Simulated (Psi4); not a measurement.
# NF3 (nitrogen trifluoride): B3LYP/cc-pVTZ

Aim: the vertical ionisation energy of NF3 (nitrogen trifluoride) at B3LYP/cc-pVTZ, from 2 runs. Input form: a Python script.

The calculation is run with Psi4 1.11.

**The experiment to reproduce.**

From NIST CCCBDB, for the gas: dipole moment 0.23 D.

How close the calculation comes is told below.

### 1 The molecule

The species is NF3 (4 atoms), meant as a singlet with charge 0. As SMILES, `FN(F)F`. The coordinates come from a PBE0-D4/def2-TZVP relaxation.

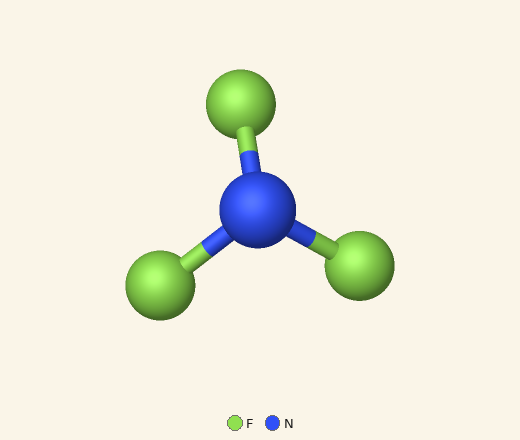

Viewed from a chosen angle; fluorine green, nitrogen blue.

### 2 The energy at B3LYP/cc-pVTZ

run.py reads:

```python
import psi4

psi4.set_memory(2200000000)
psi4.set_num_threads(1)
psi4.core.set_output_file('psi4.out', False)

molecule = psi4.geometry("""
0 1
F      0.614010     0.000340     1.066930
N      0.353420    -0.074150    -0.266250
F     -0.636280    -1.006490    -0.312240
F     -0.331150     1.080310    -0.488440
symmetry c1
""")

options = {'basis': 'cc-pVTZ', 'reference': 'rks', 'puream': True, 'e_convergence': 1e-09, 'd_convergence': 1e-08, 'scf_type': 'pk', 'dft_radial_points': 99, 'dft_spherical_points': 590}
psi4.set_options(options)

energy_value, wavefunction = psi4.energy('B3LYP', molecule=molecule, return_wfn=True)
psi4.oeprop(wavefunction, 'QUADRUPOLE', 'LOWDIN_CHARGES', 'MULLIKEN_CHARGES', title='B3LYP')
print(f'B3LYP energy: {energy_value:.10f} Eh')
```

On the command line:

```console
python run.py
```

psi4.out:

```text
[...]
  Running in c1 symmetry.
[...]
  Nuclear repulsion =  134.276059580442933
[...]
  Multiplicity = 1
[...]
  Nalpha       = 17
  Nbeta        = 17
[...]
    Number of basis functions: 120
[...]
   @RKS iter   1:  -354.14880465474863   -2.02264e-01   4.37619e-03 ADIIS/DIIS
[...]
   @RKS iter  10:  -354.22198565969370   -3.97904e-11   5.62642e-09 DIIS
[...]
    Orbital Energies [Eh]
    ---------------------
    Doubly Occupied:
       1A    -24.760463     2A    -24.760459     3A    -24.760451
       4A    -14.616465     5A     -1.390744     6A     -1.256901
       7A     -1.256893     8A     -0.832781     9A     -0.644025
      10A     -0.644022    11A     -0.595900    12A     -0.503120
      13A     -0.503117    14A     -0.457195    15A     -0.457193
      16A     -0.441680    17A     -0.361342
[...]
  @RKS Final Energy:  -354.22198565969370
   => Energetics <=
    Nuclear Repulsion Energy =            134.2760595804429329
    One-Electron Energy =                -758.3937936130678281
    Two-Electron Energy =                 300.7306520740275460
    DFT Exchange-Correlation Energy =     -30.8349037010963976
    Empirical Dispersion Energy =           0.0000000000000000
    VV10 Nonlocal Energy =                  0.0000000000000000
    Total Energy =                       -354.2219856596937007
[...]
 Multipole Moments:
 ------------------------------------------------------------------------------------
     Multipole            Electronic (a.u.)      Nuclear  (a.u.)        Total (a.u.)
 ------------------------------------------------------------------------------------
 L = 1.  Multiply by 2.5417464519 to convert [e a0] to [Debye]
 Dipole X            :         -0.2248605            0.2619290            0.0370684
 Dipole Y            :          0.0472298           -0.0549564           -0.0077266
 Dipole Z            :          0.1694110           -0.1973249           -0.0279139
 Magnitude           :                                                    0.0470421
 L = 2.  Multiply by 1.3450342976 to convert [e a0^2] to [Debye ang]
 Quadrupole XX       :        -46.6313870           31.7249747          -14.9064124
 Quadrupole XY       :         -8.4598957            8.4469461           -0.0129496
[...]
  Mulliken Charges: (a.u.)
   Center  Symbol    Alpha    Beta     Spin     Total
       1     F     4.55750  4.55750  0.00000 -0.11501
       2     N     3.32749  3.32749  0.00000  0.34502
       3     F     4.55751  4.55751  0.00000 -0.11502
       4     F     4.55750  4.55750  0.00000 -0.11500
   Total alpha = 17.00000, Total beta = 17.00000, Total charge = -0.00000
  Lowdin Charges: (a.u.)
   Center  Symbol    Alpha    Beta     Spin     Total
       1     F     4.46139  4.46139  0.00000  0.07722
       2     N     3.61582  3.61582  0.00000 -0.23165
[...]
```

Standard output:

```text
B3LYP energy: -354.2219856597 Eh
```

Run time: 12 s. Hardware: 1 thread of Intel Xeon 6975P-C (Granite Rapids), shared host; peak memory 0.76 GiB.

### 3 The doublet cation: energy and forces at UB3LYP/cc-pVTZ

f3n.xyz reads:

```xyz
4
F3N
F      0.614010     0.000340     1.066930
N      0.353420    -0.074150    -0.266250
F     -0.636280    -1.006490    -0.312240
F     -0.331150     1.080310    -0.488440
```

run.py reads:

```python
import psi4

psi4.set_memory('2200 MB')
psi4.set_num_threads(1)
psi4.set_output_file('output.dat', False)

with open('f3n.xyz') as f:
    atoms = ''.join(f.readlines()[2:])
mol = psi4.geometry('1 2\n' + atoms + 'symmetry c1\nno_reorient\nno_com')

psi4.set_options({
    'reference': 'uks',
    'puream': True,
    'e_convergence': 1e-09,
    'd_convergence': 1e-08,
    'scf_type': 'pk',
    'dft_radial_points': 99,
    'dft_spherical_points': 590,
    'maxiter': 100,
})

energy_value = psi4.gradient("b3lyp/cc-pVTZ", molecule=mol)
print('gradient / Eh bohr^-1')
print(energy_value.np.round(6))
```

On the command line:

```console
python run.py
```

output.dat:

```text
[...]
  Running in c1 symmetry.
[...]
  Nuclear repulsion =  134.276059580442933
[...]
  Multiplicity = 2
[...]
  Nalpha       = 17
  Nbeta        = 16
[...]
    Number of basis functions: 120
[...]
   @UKS iter   1:  -353.58972532343176    3.56815e-01   5.26748e-03 ADIIS/DIIS
[...]
   @UKS iter  12:  -353.73238414126314   -6.42331e-12   6.46445e-09 DIIS
[...]
   @S^2 Observed:                7.573625616E-01
[...]
    Orbital Energies [Eh]
    ---------------------
    Alpha Occupied:
       1A    -25.133806     2A    -25.133803     3A    -25.133796
       4A    -15.047657     5A     -1.749090     6A     -1.610518
       7A     -1.610511     8A     -1.196883     9A     -0.998264
      10A     -0.998262    11A     -0.972022    12A     -0.847104
      13A     -0.847101    14A     -0.798180    15A     -0.798178
      16A     -0.780481    17A     -0.764466
    Alpha Virtual:
      18A     -0.356591    19A     -0.356580    20A     -0.327274
      21A      0.097278    22A      0.097279    23A      0.102455
      24A      0.154633    25A      0.377998    26A      0.377998
[...]
  @UKS Final Energy:  -353.73238414126314
   => Energetics <=
    Nuclear Repulsion Energy =            134.2760595804429329
    One-Electron Energy =                -746.3804887088928126
    Two-Electron Energy =                 288.8015447607082820
    DFT Exchange-Correlation Energy =     -30.4294997735215702
    Empirical Dispersion Energy =           0.0000000000000000
    VV10 Nonlocal Energy =                  0.0000000000000000
    Total Energy =                       -353.7323841412631396
[...]
 Multipole Moments:
 ------------------------------------------------------------------------------------
     Multipole            Electronic (a.u.)      Nuclear  (a.u.)        Total (a.u.)
 ------------------------------------------------------------------------------------
 L = 1.  Multiply by 2.5417464519 to convert [e a0] to [Debye]
 Dipole X            :          1.5932524           -1.3357340            0.2575184
 Dipole Y            :         -0.3344173            0.2804165           -0.0540008
 Dipole Z            :         -1.2002694            1.0062792           -0.1939902
 Magnitude           :                                                    0.3269006
[...]
  -Total Gradient:
     Atom            X                  Y                   Z
    ------   -----------------  -----------------  -----------------
       1       -0.033762469241     0.008013614039     0.036407272753
       2        0.117067000723    -0.024558756496    -0.088190750237
       3       -0.042750787537     0.000791513450     0.026511159241
       4       -0.040542905655     0.015750459788     0.025250063008
[...]
```

On the terminal:

```text
gradient / Eh bohr^-1
[[-0.033762  0.008014  0.036407]
 [ 0.117067 -0.024559 -0.088191]
 [-0.042751  0.000792  0.026511]
 [-0.040543  0.01575   0.02525 ]]
```

Wall time 29 s (1 thread of Intel Xeon 6975P-C (Granite Rapids), shared host); peak memory 0.76 GiB.

### 4 What came out

Level: B3LYP/cc-pVTZ.

```
                                          quantity          value
                         singlet NF3: total energy  -354.22199 Eh
                        singlet NF3: dipole moment         0.12 D
                          singlet NF3: HOMO energy       -9.83 eV
                          singlet NF3: LUMO energy        0.58 eV
                        singlet NF3: HOMO–LUMO gap       10.41 eV
                      doublet cation: total energy  -353.73238 Eh
doublet cation: HOMO energy (highest over α and β)      -20.80 eV
 doublet cation: LUMO energy (lowest over α and β)      -16.78 eV
                              doublet cation: ⟨S²⟩          0.757
          doublet cation: largest force on an atom     7.642 eV/Å
vertical ionisation energy (to the doublet cation)      13.323 eV
```

**Reading.** The vertical ionisation energy comes to 13.32 eV (1285 kJ/mol). −ε(HOMO) before ionisation, 9.83 eV, is 3.49 eV below this ionisation energy. Mulliken charges (singlet NF3) run from -0.12 on F3 to +0.35 on N2; they depend strongly on the basis. At B3LYP/cc-pVTZ: The measured dipole moment is 0.23 D (NIST CCCBDB); the computed value is 0.11 D (48 %) too low.
